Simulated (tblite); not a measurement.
**IPEA1-xTB run of C3H3NO (isoxazole)**

Aim: the energy change on altering one bond length of C3H3NO (isoxazole) at IPEA1-xTB, from 2 runs. The job is set up through a Python script.

Program for the calculation: tblite 0.8.0.

15 further runs of the same task are left out: 15 set aside as unsound or not needed.

**What was measured.**

From NIST CCCBDB, for the gas: dipole moment 2.9 D.

The results are compared with them further down.

## 1. The molecule

C3H3NO: 8 atoms, total charge 0, spin state singlet. SMILES: `c1cnoc1`. The coordinates come from a PBE0-D4/def2-TZVP relaxation.

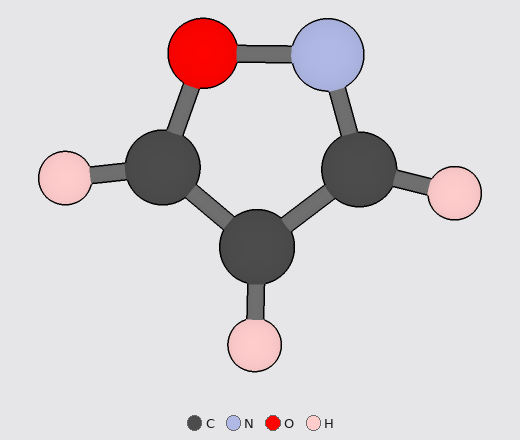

Viewed from a chosen angle; carbon dark grey, nitrogen light blue, oxygen red, hydrogen pink.

## 2. Energy and gradient at IPEA1-xTB

File job.py:

```python
"""IPEA1-xTB energy and gradient"""
import json
import numpy as np
from tblite.interface import Calculator

symbols = ["C", "C", "N", "O", "C", "H", "H", "H"]
numbers = np.array([6, 6, 7, 8, 6, 1, 1, 1])
positions = np.array([  # bohr
    [-0.847656, 0.612120, 1.040351],
    [1.758182, 0.008012, 1.068489],
    [2.493985, -1.004767, -1.050348],
    [0.381347, -1.100576, -2.551905],
    [-1.575087, -0.139292, -1.290759],
    [-1.977976, 1.458698, 2.504227],
    [3.122735, 0.277506, 2.562771],
    [-3.355530, -0.111721, -2.282827],
])

tb = Calculator("IPEA1-xTB", numbers, positions, charge=0, uhf=0)
tb.set("verbosity", 0)
tb.set("accuracy", 0.1)
tb.add("spin-polarization", 1.0)
sp = tb.singlepoint()

print(f"total energy: {sp.get('energy'):.8f} Eh")
eps = np.atleast_2d(sp.get("orbital-energies")) * 27.211386
occ = np.atleast_2d(sp.get("orbital-occupations"))
filled = occ.sum(axis=0) if eps.shape[0] == 1 else occ[0]
homo = np.nonzero(filled > 0.5)[0].max()
print(f"HOMO {eps[0, homo]:.4f} eV")
if homo + 1 < eps.shape[1]:
    print(f"LUMO {eps[0, homo + 1]:.4f} eV, gap {eps[0, homo + 1] - eps[0, homo]:.4f} eV")
mu = sp.get("dipole") * 2.541746
print(f"Dipole moment: {np.linalg.norm(mu):.4f} D, components " + " ".join(f"{c:.4f}" for c in mu))
q = sp.get("charges")
g = sp.get("gradient")
print("atom     charge      dE/dx        dE/dy        dE/dz   (Eh/bohr)")
for i, s in enumerate(symbols):
    print(f"{s:<2}{i + 1:<3} {q[i]:9.4f} {g[i, 0]:12.7f} {g[i, 1]:12.7f} {g[i, 2]:12.7f}")
print(f"gradient norm {np.linalg.norm(g):.6f} Eh/bohr")
out = {k: np.asarray(sp.get(k)).tolist() for k in ("energy", "gradient", "charges", "dipole", "orbital-energies", "orbital-occupations")}
out.update(symbols=symbols, positions=(positions * 0.529177210903).tolist())
json.dump(out, open("results.json", "w"))
```

On the command line:

```
$ python job.py
```

The log of the run:

```text
total energy: -17.41392778 Eh
HOMO -12.1400 eV
LUMO -6.1684 eV, gap 5.9716 eV
Dipole moment: 3.8007 D, components -2.8677 1.4739 2.0122
atom     charge      dE/dx        dE/dy        dE/dz   (Eh/bohr)
C 1     -0.0430   -0.0089224   -0.0014176   -0.0089059
C 2      0.0494   -0.0119891   -0.0030020   -0.0147347
N 3     -0.1669    0.0509710   -0.0051678    0.0173410
O 4     -0.1134   -0.0209801   -0.0003997   -0.0135269
C 5      0.0717   -0.0091957    0.0104846    0.0210146
H 6      0.0601   -0.0037523    0.0012889    0.0010156
H 7      0.0589    0.0056543   -0.0009136    0.0010699
H 8      0.0834   -0.0017858   -0.0008727   -0.0032735
gradient norm 0.069145 Eh/bohr
```

It took 0.12 s on 1 thread of Arm Neoverse V2, shared host.

## 3. The distorted shape, same level

File job.py:

```python
import json
import numpy as np
from tblite.interface import Calculator

symbols = ["C", "C", "N", "O", "C", "H", "H", "H"]
numbers = np.array([6, 6, 7, 8, 6, 1, 1, 1])
positions = np.array([
    [-1.026220, 0.209834, -0.082049],
    [0.352730, -0.109846, -0.067159],
    [0.742100, -0.645786, -1.188399],
    [-0.375860, -0.696486, -1.982989],
    [-1.411160, -0.187796, -1.315619],
    [-1.624360, 0.657824, 0.692601],
    [1.652480, 0.146850, 1.356160],
    [-2.353330, -0.173206, -1.840599],
]) / 0.52917721

xtb = Calculator("IPEA1-xTB", numbers, positions, charge=0, uhf=0)
xtb.set("verbosity", 0)
xtb.set("accuracy", 0.1)
xtb.add("spin-polarization", 1.0)
sp = xtb.singlepoint()

print(f"Energy: {sp.get('energy'):.8f} Eh")
eps = np.atleast_2d(sp.get("orbital-energies")) * 27.211386
occ = np.atleast_2d(sp.get("orbital-occupations"))
filled = occ.sum(axis=0) if eps.shape[0] == 1 else occ[0]
homo = np.nonzero(filled > 0.5)[0].max()
print("  MO   occupation   energy/eV")
for i in range(max(0, homo - 4), min(eps.shape[1], homo + 5)):
    print(f"{i + 1:4d} {filled[i]:10.4f} {eps[0, i]:12.4f}")
mu = sp.get("dipole") * 2.541746
print(f"Dipole moment: {np.linalg.norm(mu):.4f} D, components " + " ".join(f"{c:.4f}" for c in mu))
q = sp.get("charges")
g = sp.get("gradient")
print("atom     charge      dE/dx        dE/dy        dE/dz   (Eh/bohr)")
for i, s in enumerate(symbols):
    print(f"{s:<2}{i + 1:<3} {q[i]:9.4f} {g[i, 0]:12.7f} {g[i, 1]:12.7f} {g[i, 2]:12.7f}")
print(f"gradient norm {np.linalg.norm(g):.6f} Eh/bohr")
out = {k: np.asarray(sp.get(k)).tolist() for k in ("energy", "gradient", "charges", "dipole", "orbital-energies", "orbital-occupations")}
out.update(symbols=symbols, positions=(positions * 0.529177210903).tolist())
json.dump(out, open("results.json", "w"))
```

On the command line:

```
$ python job.py
```

The log of the run:

```text
Energy: -17.22828507 Eh
  MO   occupation   energy/eV
   9     1.0000     -14.5032
  10     1.0000     -13.3434
  11     1.0000     -13.0387
  12     1.0000     -12.6944
  13     1.0000     -12.1815
  14     0.0000      -8.3377
  15     0.0000      -6.2186
  16     0.0000      -5.6142
  17     0.0000      -4.0415
Dipole moment: 3.8580 D, components -3.3412 1.3387 1.3885
atom     charge      dE/dx        dE/dy        dE/dz   (Eh/bohr)
C 1     -0.0381   -0.0133033   -0.0057665   -0.0224999
C 2      0.0620   -0.0490094   -0.0081094   -0.0497077
N 3     -0.1698    0.0330557   -0.0084356   -0.0015924
O 4     -0.1051   -0.0230914   -0.0013056   -0.0170737
C 5      0.0746   -0.0107222    0.0095030    0.0176246
H 6      0.0485   -0.0048320    0.0015721    0.0010872
H 7      0.0393    0.0700428    0.0137327    0.0764499
H 8      0.0887   -0.0021402   -0.0011908   -0.0042879
gradient norm 0.138399 Eh/bohr
```

It took 0.12 s on 1 thread of Arm Neoverse V2, shared host.

## 4. Outcome

At IPEA1-xTB:

| quantity | value |
| --- | --- |
| first shape: total energy | -17.41393 Eh |
| first shape: dipole moment | 3.80 D |
| first shape: HOMO energy | -12.14 eV |
| first shape: LUMO energy | -6.17 eV |
| first shape: HOMO–LUMO gap | 5.97 eV |
| first shape: largest force on an atom | 2.781 eV/Å |
| distorted shape: total energy | -17.22829 Eh |
| distorted shape: dipole moment | 3.86 D |
| distorted shape: HOMO energy | -12.18 eV |
| distorted shape: LUMO energy | -8.34 eV |
| distorted shape: HOMO–LUMO gap | 3.84 eV |
| distorted shape: largest force on an atom | 5.378 eV/Å |
| energy change with the C2–H7 bond stretched from 1.080 to 1.944 Å | 5.052 eV |

What this shows: With the C2–H7 bond stretched from 1.080 to 1.944 Å the energy rises by 5.05 eV (116 kcal/mol). The first shape isn't relaxed at this level, so the change isn't measured from a minimum. The largest force (first shape) is 2.78 eV/Å: the shape isn't a stationary point for this species at this level. Mulliken charges (first shape) run from -0.17 on N3 to +0.08 on H8. The measured dipole moment is 2.90 D (NIST CCCBDB); the computed value is 0.90 D (31 %) too high.
